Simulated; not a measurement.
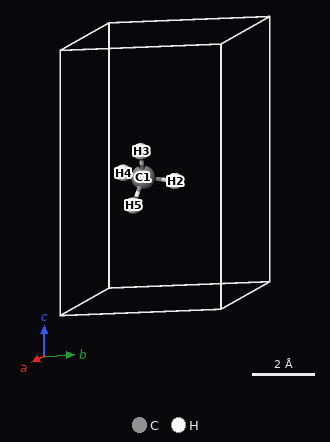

Figure 1. The structure as given in the input (ball-and-stick view of the cell of the calculation, with the vacuum cut short, seen slightly off an axis; atoms are numbered from 1 in the order of the input). An atom can appear more than once, as a periodic image.

Run report: CH₄, single-point calculation

The run: single-point calculation of CH₄ (molecule in a box, 5 atoms in the cell). Method and program: DFT PBE+D3(BJ), scalar-relativistic, plane waves, PAW, no spin polarisation.

The structure derives from an entry of the Crystallography Open Database. It belongs to a series of runs on one base structure; here: the molecular layer at its places in the relaxed adsorbed structure. Figures and captions count atoms from 1; the log counts them from 0 in places.

The input:
```yaml
crystal:
  lattice:
    - [5.3647950069, 0.0, 0.0]
    - [-2.6823975034, 4.646048762, 0.0]
    - [0.0, 0.0, 24.1850367805]
  atoms:
    - { symbol: C, position: [-0.0854526214, 0.4898651575, 0.6432176448] }
    - { symbol: H, position: [-0.1000035471, 0.683826435, 0.6360434591] }
    - { symbol: H, position: [0.0223713645, 0.5067525646, 0.682725263] }
    - { symbol: H, position: [-0.3014336896, 0.2999951413, 0.6430284172] }
    - { symbol: H, position: [0.0430872226, 0.4679535324, 0.6098564505] }
basis:
  ecutwfc: 420
kpoints:
  mp_grid: { grid: [4, 4, 1] }
hamiltonian:
  xc: pbe
  dispersion: d3bj
scf:
  occupations: { method: gaussian, width: 0.1 }
output:
  forces: true
  eigenvalues: true
  write_density: true
  volumetric_format: npy
efield:
  axis: 3
  dipole_correction: true
  ramp_width: 0.04
```

Machine: 4 threads of Intel Xeon @ 2.50GHz (Skylake/Cascade Lake), 32 GiB of memory available, shared host.

Run as:
```bash
dft run input.yaml --threads 4 --pin off --max-ram 10240MiB --backend cpu --events-out ev --progress --plain --runs-dir out
```

The program's output:
```
Engine: dft, x86_64-unknown-linux-gnu
Pseudopotentials: kind: paw
Pseudopotential: C, paw, valence charge 4, recommended cutoff 420 eV (normal), C.paw
Pseudopotential: H, paw, valence charge 1, recommended cutoff 420 eV (normal), H.paw
Functional definition: PBE
  parameter kappa = 0.804
  parameter beta = 0.06672455060314922
  exchange = pbe_x(kappa = kappa, mu = beta*pi^2/3)
  correlation = pbe_c(beta = beta)
Crystal: 5 atoms, lattice volume = 602.814 Å³
Basis set: ecut = 420 eV, 11727 PW (Γ), exchange–correlation on 72×72×324 points (8 copies of the dense FFT grid, shifted against one another)
Bands: 9, of which v1, the nominal top of the filled ones, is band 4 counted from 1 (3 counted from 0)
Symmetry: 1 space group operations
Space group: P1 (ITA 1), of the structure as read, at distance tolerance 8.4e-5 Å
k-points: 10 of 16 (time reversal used)
Non-local potential: C, projectors of the file, l = 0: 2, l = 1: 2, l = 2: 1
Non-local potential: H, projectors of the file, l = 0: 2, l = 1: 1
PAW form: soft (Blöchl's): semilocal exchange-correlation on the pseudo side does not see the compensation charge
PAW one-centre angular grid: C, 110 points (default); XC on 64 Gauss nodes
PAW one-centre angular grid: H, 110 points (default); XC on 64 Gauss nodes
Initial density: superposition of atomic densities (neutral atoms: chi_scale 0, normalization atom), corrected by the library's trained network
Initial wavefunctions: pseudopotential atomic-orbital guess
Functional: x = pbe(κ = 0.804, μ = 0.2195149727645171), c = pbe(β = 0.06672455060314922)
SCF iter   1: F=—  HF=-315.756315 eV  |F-HF|=—  |Δ(HF+E_count)|=         —  Δρ=7.08e-4  dr2=1.22e-2  ethr=1.77e-3  p=0.000 e·Å  D=2.03e-5 V/Å  ΔV_dip=-0.00 eV  dr2_dipole=2.05e-9  V_vac-E_F(+/−)=5.71/5.71 eV  ⟨swp⟩=7.2  Hψ=817  notcnv=0
efield: sawtooth ramp at fractional position 0.1263 (placed from the atoms, in the widest stretch of the axis that holds none; the zero of the levels goes with the place), width 0.0400; the density the first Hamiltonian is built on has a dipole p = 0.000 e·Å; the dipole correction subtracts the counter field D = 2.03e-5 V/Å, which shifts the + side's vacuum level by -0.00 eV against the − side's; the planar-averaged density in the ramp window peaks in size at 8.3e-7 e/Å³
preconditioner: auto → none  [insulator: Δε(μ)=8.074 eV  Ē_g=12.132 eV  σ=0.100 eV  W_gap=1.00  n_scr=10 (ndim 8)  ℏωp=4.3 eV  f_vac=0.801  D(μ)=0.00/eV (n_scr^D=0)  ε∞_Penn≈1.1]
SCF iter   2: F=—  HF=-315.757038 eV  |F-HF|=—  |Δ(HF+E_count)|=   7.24e-4  Δρ=4.55e-4  dr2=2.11e-3  ethr=1.52e-4  p=0.000 e·Å  D=3.78e-5 V/Å  ΔV_dip=-0.00 eV  dr2_dipole=9.06e-9  V_vac-E_F(+/−)=5.49/5.49 eV  ⟨swp⟩=3.0  Hψ=247  notcnv=0  defer=6
SCF iter   3: F=—  HF=-315.758558 eV  |F-HF|=—  |Δ(HF+E_count)|=   1.52e-3  Δρ=1.06e-4  dr2=2.60e-4  ethr=2.64e-5  p=0.000 e·Å  D=8.71e-5 V/Å  ΔV_dip=-0.00 eV  dr2_dipole=1.24e-8  V_vac-E_F(+/−)=5.39/5.40 eV  ⟨swp⟩=2.0  Hψ=141  notcnv=0  defer=6
SCF iter   4: F=—  HF=-315.759035 eV  |F-HF|=—  |Δ(HF+E_count)|=   4.77e-4  Δρ=3.81e-5  dr2=6.19e-6  ethr=3.25e-6  p=0.000 e·Å  D=3.29e-5 V/Å  ΔV_dip=-0.00 eV  dr2_dipole=6.26e-10  V_vac-E_F(+/−)=5.33/5.33 eV  ⟨swp⟩=2.0  Hψ=144  notcnv=0  defer=6
SCF iter   5: F=—  HF=-315.759085 eV  |F-HF|=—  |Δ(HF+E_count)|=   5.05e-5  Δρ=9.25e-6  dr2=3.34e-7  ethr=7.74e-8  p=0.000 e·Å  D=2.02e-5 V/Å  ΔV_dip=-0.00 eV  dr2_dipole=3.27e-10  V_vac-E_F(+/−)=5.32/5.32 eV  ⟨swp⟩=2.3  Hψ=141  notcnv=0  defer=7
SCF iter   6: F=-315.759085 eV  HF=-315.759085 eV  |F-HF|=8.26e-9  |Δ(HF+E_count)|=   1.20e-7  Δρ=2.57e-6  dr2=1.99e-8  ethr=1.25e-9  p=0.000 e·Å  D=1.23e-5 V/Å  ΔV_dip=-0.00 eV  dr2_dipole=5.26e-11  V_vac-E_F(+/−)=5.32/5.32 eV  ⟨swp⟩=12.7  Hψ=687  notcnv=0
SCF 1 converged in 6 iterations: F = -315.759085 eV  dr2 = 1.99e-8
  greatest PAW one-centre occupation: 0.656 electrons in one spin orbital (limit 2), on the C atom at site 0 (counted from 0), in its partial waves of l = 0
SCF converged after 6 iterations
Free energy (F): -315.759085 eV
Harris-Foulkes:  -315.759085 eV  (|F-HF|=8.26e-9)
Internal energy: -315.759085 eV  (E = F + TS)
E sigma→0 (E₀):  -315.759085 eV
Fermi energy:    -5.054127 eV
Dipole field:    D = 0.000018 V/Å  (p = 0.000060 e·Å, saw-weighted, corrected)
Work function:   Φ+ = 5.3184 eV   Φ− = 5.3188 eV
Levels:          The Fermi level and band energies are counted from a zero that moves with the ramp; work functions are not
--- Per-component energies (eV) ---
  E_band       = -88.445950
  E_kinetic    = 145.986552
  E_local      = -1199.445650  (includes V_loc(G=0)·N_el)
  E_nonlocal   = 33.905324
  E_hartree    = 523.277250
  E_xc         = -83.945666
  E_vxc        = -105.635220  (∫ρ·V_xc dr)
  E_paw        = -101.763306  (= ΣΔE_a)
  E_vpaw       = -9.803963  (= ΣTr[D̂ρ^β])
  E_aug_tail   = -0.005564  (compensation charges beyond the density's cutoff)
  E_efield     = 0.000000  (sawtooth field / dipole correction)
  E_vefield    = 0.000011  (∫n·V_field dr)
  E_ewald      = 366.278204
  E_disp       = -0.046228  (pairwise vdW)
  E_smearing   = -0.000000  (= −TS)
  E_closure    = -0.000000  (closes the sum)
  Σ components = -315.759085   (vs F -315.759085, Δ=0.00e0)
--- Forces (eV/Å), atoms counted from 1 ---
  atom   1  C      0.32243505    -0.03362615    -0.25665633
  atom   2  H      0.00629718    -0.00401668     0.03309647
  atom   3  H     -0.11252486    -0.01140634    -0.00889614
  atom   4  H     -0.00137707     0.00917861     0.06057129
  atom   5  H     -0.21480333     0.03987140     0.17183987
  max |Σ_I F_I| component: 4.48e-5 eV/Å
--- Band table (eV; the first three rows and the last of 10) ---
  k-point 0: bands = ["-16.7564", "-9.1881", "-9.1233", "-9.0646", "-1.0443", "0.0757", "0.3046", "0.8641", "0.8757"]
  k-point 1: bands = ["-16.7474", "-9.2017", "-9.1831", "-9.0665", "-0.5348", "0.4649", "0.7446", "1.2737", "1.3300"]
  k-point 2: bands = ["-16.7384", "-9.2596", "-9.1989", "-9.0663", "0.6337", "0.8968", "1.5095", "1.7300", "2.0411"]
  k-point 9: bands = ["-16.7395", "-9.2617", "-9.1702", "-9.0753", "0.5954", "0.8920", "1.2880", "1.7609", "1.9548"]
```

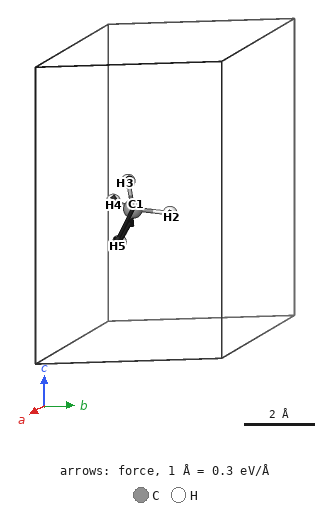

Figure 2. Forces on the atoms as black arrows (ball-and-stick view of the cell of the calculation, with the vacuum cut short, seen slightly off an axis; atoms are numbered from 1 in the order of the input). The largest act on C1 (0.41 eV/Å); H5 (0.28 eV/Å). The geometry is not a stationary point of this energy.

Key numbers:

| quantity | value |
| --- | --- |
| outcome | converged |
| electrons treated | 8 |
| free energy | −315.7591 eV |
| Fermi energy | −5.054 eV |
| gap on the k-point mesh | 8.02 eV |
| largest force (length of the vector) | 0.413 eV/Å |
| wall time | 3.2 s (CPU time 11 s) |
| peak memory | 0.69 GiB |
